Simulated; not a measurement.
**Two runs on WSe$_{2}$**

System: WSe$_{2}$ (Cm, 3 atoms in the cell).
Method of run A: DFT PBEsol, scalar-relativistic, plane waves, PAW, PAW set soft_1, no spin polarisation.

The structure derives from a Materials Project entry. Text and figures count atoms from 1; the logs count them from 0 in places.

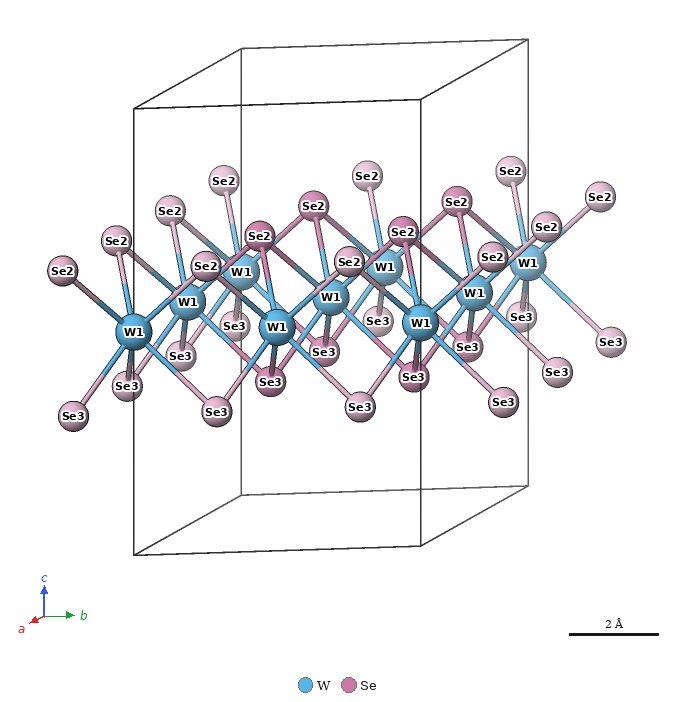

The structure (ball-and-stick view of the 2 × 2 repeat of the cell, with the vacuum cut short, seen slightly off an axis; neighbours outside the cell are drawn fainter; atoms are numbered from 1 in the order of the input).

**Input file, run A**
```yaml
crystal:
  lattice:
    - [3.2702124402, 0.0, 0.0]
    - [-1.6351062201, 2.832087049, 0.0]
    - [0.0, 0.0, 16.6611439352]
  atoms:
    - { symbol: W, position: [0.0, 0.0, 0.0] }
    - { symbol: Se, position: [0.3102055132, 0.6204110263, 0.1003991023] }
    - { symbol: Se, position: [0.3564611535, 0.712922307, 0.8996008977] }
basis:
  ecutwfc: 420
kpoints:
  mp_grid: { grid: [9, 9, 2] }
hamiltonian:
  xc: pbesol
  pseudopotentials: { kind: paw, paw: { folder: soft_1 } }
scf:
  occupations: { method: gaussian, width: 0.05 }
output:
  forces: true
  stress: true
  eigenvalues: true
  write_density: true
  write_potential: true
  elf: true
  volumetric_format: npy
```

Launched with:
```bash
dft run input.yaml --threads 1 --pin off --max-ram 2048MiB --backend cpu --events-out ev --progress --plain --runs-dir out
```

Hardware: 1 thread of Arm Neoverse N1, 98 GiB of memory available, shared host.

**Output, shortened to warnings, some set-up lines, iterations and results (run A)**
```
Warning: [file] the record states the generating functional pbe (its physics header spells it `PBE`), which answers neither for hamiltonian.xc's functional nor for the pbesol family's — results may be inconsistent (PPs are generated against a specific XC)
Warning: [file] the record states the generating functional pbe (its physics header spells it `PBE`), which answers neither for hamiltonian.xc's functional nor for the pbesol family's — results may be inconsistent (PPs are generated against a specific XC)
WARN: The output density's exchange-correlation potential varies sharply where the density is thin. Do not read a vacuum level from v_tot or v_xc, or from such a field of the output density. On a cell that repeats whose density bears no net charge and no dipole along the vacuum's axis use v_es (v_loc + v_h of the components); under efield.dipole_correction with no amplitude use v_es + v_field, …
Basis set: ecut = 420 eV, 3067 PW (Γ), exchange–correlation on 48×48×240 points (8 copies of the dense FFT grid, shifted against one another)
Symmetry: 2 space group operations
k-points: 50 of 162 (time reversal used)
Initial density: superposition of atomic densities (neutral atoms: chi_scale 0, normalization atom)
[...]
SCF iter   1: F=—  HF=-21107.975201 eV  |F-HF|=—  |Δ(HF+E_count)|=         —  Δρ=2.17e-2  dr2=1.26e0  ethr=2.70e-3  ⟨swp⟩=1.0  Hψ=8834  notcnv=0
SCF iter   2: F=—  HF=-21107.846496 eV  |F-HF|=—  |Δ(HF+E_count)|=   1.29e-1  Δρ=1.70e-2  dr2=1.54e0  ethr=2.70e-3  ⟨swp⟩=3.7  Hψ=3136  notcnv=0  defer=24
SCF iter   3: F=—  HF=-21107.726653 eV  |F-HF|=—  |Δ(HF+E_count)|=   1.20e-1  Δρ=1.19e-2  dr2=7.68e-1  ethr=2.70e-3  ⟨swp⟩=3.1  Hψ=2212  notcnv=0  defer=50
SCF iter   4: F=—  HF=-21107.627513 eV  |F-HF|=—  |Δ(HF+E_count)|=   9.91e-2  Δρ=5.16e-3  dr2=1.07e-1  ethr=1.67e-3  ⟨swp⟩=2.0  Hψ=1854  notcnv=0  defer=50
SCF iter   5: F=—  HF=-21107.609796 eV  |F-HF|=—  |Δ(HF+E_count)|=   1.77e-2  Δρ=1.41e-3  dr2=6.10e-3  ethr=2.33e-4  ⟨swp⟩=2.0  Hψ=1942  notcnv=0  defer=50
SCF iter   6: F=—  HF=-21107.609007 eV  |F-HF|=—  |Δ(HF+E_count)|=   7.89e-4  Δρ=4.76e-4  dr2=3.13e-3  ethr=1.33e-5  ⟨swp⟩=2.0  Hψ=1811  notcnv=0  defer=50
SCF iter   7: F=—  HF=-21107.608674 eV  |F-HF|=—  |Δ(HF+E_count)|=   3.33e-4  Δρ=1.86e-4  dr2=1.72e-4  ethr=6.79e-6  ⟨swp⟩=2.0  Hψ=1535  notcnv=0  defer=50
SCF iter   8: F=—  HF=-21107.608655 eV  |F-HF|=—  |Δ(HF+E_count)|=   1.86e-5  Δρ=5.12e-5  dr2=2.60e-6  ethr=3.75e-7  ⟨swp⟩=2.2  Hψ=1730  notcnv=0  defer=50
SCF iter   9: F=—  HF=-21107.608603 eV  |F-HF|=—  |Δ(HF+E_count)|=   5.16e-5  Δρ=1.71e-5  dr2=1.31e-6  ethr=5.66e-9  ⟨swp⟩=2.9  Hψ=2392  notcnv=0  defer=50
SCF iter  10: F=-21107.608603 eV  HF=-21107.608603 eV  |F-HF|=3.66e-8  |Δ(HF+E_count)|=   1.30e-7  Δρ=3.60e-6  dr2=4.54e-8  ethr=2.17e-10  ⟨swp⟩=17.5  Hψ=11646  notcnv=0
SCF 1 converged in 10 iterations: F = -21107.608603 eV  dr2 = 4.54e-8
WARN: The output density's exchange-correlation potential varies sharply where the density is thin. Do not read a vacuum level from v_tot or v_xc, or from such a field of the output density. On a cell that repeats whose density bears no net charge and no dipole along the vacuum's axis use v_es …
SCF converged after 10 iterations
Free energy (F): -21107.608603 eV
Harris-Foulkes:  -21107.608603 eV  (|F-HF|=3.66e-8)
Internal energy: -21107.608603 eV  (E = F + TS)
E sigma→0 (E₀):  -21107.608603 eV
Fermi energy:    2.519443 eV
--- Per-component energies (eV) ---
  E_band       = -1346.560190
  E_kinetic    = 645.711245
  E_local      = -33088.772268  (includes V_loc(G=0)·N_el)
  E_nonlocal   = -727.908777
[...]
```

The input of run B differs as follows (lines with − go, lines with + come):
```diff
-    - { symbol: Se, position: [0.3102055132, 0.6204110263, 0.1003991023] }
-    - { symbol: Se, position: [0.3564611535, 0.712922307, 0.8996008977] }
+    - { symbol: Se, position: [0.2855596154, 0.65123635, 0.1003991023] }
+    - { symbol: Se, position: [0.3811070513, 0.6820969833, 0.8996008977] }
```

Predict how the results change.

With the same functional and potentials, run B lies 5.5 meV per atom higher. The largest force goes from 1.281 to 1.337 eV/Å. The number of SCF iterations is the same. The irreducible k-points go from 50 to 82. On the same kind of shared host run B took about 1.6 times as long.

**Output, shortened to warnings, some set-up lines, iterations and results (run B)**
```
Warning: [file] the record states the generating functional pbe (its physics header spells it `PBE`), which answers neither for hamiltonian.xc's functional nor for the pbesol family's — results may be inconsistent (PPs are generated against a specific XC)
Warning: [file] the record states the generating functional pbe (its physics header spells it `PBE`), which answers neither for hamiltonian.xc's functional nor for the pbesol family's — results may be inconsistent (PPs are generated against a specific XC)
WARN: The output density's exchange-correlation potential varies sharply where the density is thin. Do not read a vacuum level from v_tot or v_xc, or from such a field of the output density. On a cell that repeats whose density bears no net charge and no dipole along the vacuum's axis use v_es (v_loc + v_h of the components); under efield.dipole_correction with no amplitude use v_es + v_field, …
Basis set: ecut = 420 eV, 3067 PW (Γ), exchange–correlation on 48×48×240 points (8 copies of the dense FFT grid, shifted against one another)
Symmetry: 1 space group operations
k-points: 82 of 162 (time reversal used)
Initial density: superposition of atomic densities (neutral atoms: chi_scale 0, normalization atom)
[...]
SCF iter   1: F=—  HF=-21107.959325 eV  |F-HF|=—  |Δ(HF+E_count)|=         —  Δρ=2.17e-2  dr2=1.26e0  ethr=2.70e-3  ⟨swp⟩=1.0  Hψ=14484  notcnv=0
SCF iter   2: F=—  HF=-21107.830989 eV  |F-HF|=—  |Δ(HF+E_count)|=   1.28e-1  Δρ=1.70e-2  dr2=1.55e0  ethr=2.70e-3  ⟨swp⟩=3.7  Hψ=5101  notcnv=0  defer=38
SCF iter   3: F=—  HF=-21107.710204 eV  |F-HF|=—  |Δ(HF+E_count)|=   1.21e-1  Δρ=1.19e-2  dr2=7.70e-1  ethr=2.70e-3  ⟨swp⟩=3.1  Hψ=3636  notcnv=0  defer=82
SCF iter   4: F=—  HF=-21107.611017 eV  |F-HF|=—  |Δ(HF+E_count)|=   9.92e-2  Δρ=5.16e-3  dr2=1.07e-1  ethr=1.67e-3  ⟨swp⟩=2.0  Hψ=3008  notcnv=0  defer=82
SCF iter   5: F=—  HF=-21107.593169 eV  |F-HF|=—  |Δ(HF+E_count)|=   1.78e-2  Δρ=1.41e-3  dr2=6.10e-3  ethr=2.33e-4  ⟨swp⟩=2.0  Hψ=3202  notcnv=0  defer=82
SCF iter   6: F=—  HF=-21107.592379 eV  |F-HF|=—  |Δ(HF+E_count)|=   7.90e-4  Δρ=4.81e-4  dr2=3.21e-3  ethr=1.33e-5  ⟨swp⟩=2.0  Hψ=2982  notcnv=0  defer=82
SCF iter   7: F=—  HF=-21107.592035 eV  |F-HF|=—  |Δ(HF+E_count)|=   3.44e-4  Δρ=1.85e-4  dr2=1.62e-4  ethr=6.98e-6  ⟨swp⟩=2.0  Hψ=2511  notcnv=0  defer=82
SCF iter   8: F=—  HF=-21107.592019 eV  |F-HF|=—  |Δ(HF+E_count)|=   1.60e-5  Δρ=5.06e-5  dr2=2.49e-6  ethr=3.52e-7  ⟨swp⟩=2.2  Hψ=2849  notcnv=0  defer=82
SCF iter   9: F=—  HF=-21107.591969 eV  |F-HF|=—  |Δ(HF+E_count)|=   5.02e-5  Δρ=1.67e-5  dr2=1.15e-6  ethr=5.41e-9  ⟨swp⟩=3.2  Hψ=4324  notcnv=0  defer=82
SCF iter  10: F=-21107.591968 eV  HF=-21107.591968 eV  |F-HF|=3.68e-8  |Δ(HF+E_count)|=   1.08e-7  Δρ=3.61e-6  dr2=4.49e-8  ethr=2.17e-10  ⟨swp⟩=17.4  Hψ=18859  notcnv=0
SCF 1 converged in 10 iterations: F = -21107.591968 eV  dr2 = 4.49e-8
WARN: The output density's exchange-correlation potential varies sharply where the density is thin. Do not read a vacuum level from v_tot or v_xc, or from such a field of the output density. On a cell that repeats whose density bears no net charge and no dipole along the vacuum's axis use v_es …
SCF converged after 10 iterations
Free energy (F): -21107.591968 eV
Harris-Foulkes:  -21107.591968 eV  (|F-HF|=3.68e-8)
Internal energy: -21107.591968 eV  (E = F + TS)
E sigma→0 (E₀):  -21107.591968 eV
Fermi energy:    2.520149 eV
--- Per-component energies (eV) ---
  E_band       = -1346.586584
  E_kinetic    = 645.753302
  E_local      = -33089.231806  (includes V_loc(G=0)·N_el)
  E_nonlocal   = -727.907071
[...]
```

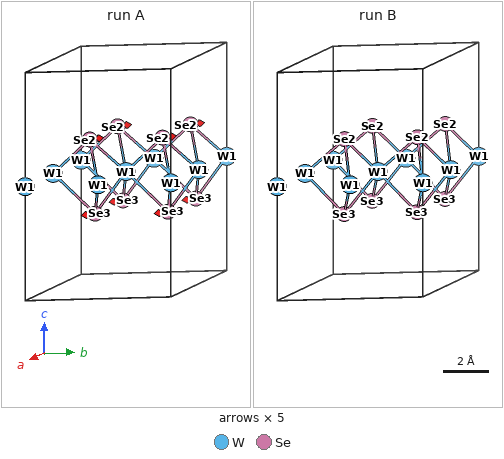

The two input geometries at one scale (ball-and-stick view of the 2 × 2 repeat of the cell, with the vacuum cut short, seen slightly off an axis). The red arrows on the first give the shifts of the atoms relative to the cell, with their mean removed, magnified 5 times. The largest moves, 0.16 Å, are those of Se2 and Se3. W stays in place. (The mean shift of all atoms is removed.) The cell doesn't change. Among the contacts that change: W1–Se2 2.574 → 2.457 Å, W1–Se3 2.476 → 2.594 Å.

**The two runs side by side**

| quantity | run A | run B |
| --- | --- | --- |
| outcome | converged | converged |
| free energy per atom (eV) | −7035.8695 | −7035.8640 |
| gap on the mesh (eV) | 1.67 | 1.66 |
| pressure (GPa) | 0.34 | 0.38 |
| largest force (eV/Å) | 1.281 | 1.337 |
| SCF iterations | 10 | 10 |
| irreducible k-points | 50 | 82 |
| plane waves at Γ | 3067 | 3067 |
| wall time (shared host) | 48 s | 76 s |

For both runs: Warnings: the PAW datasets were made with another functional; the exchange-correlation potential is rough where the density is thin. Spin–orbit coupling is left out, which matters for W.
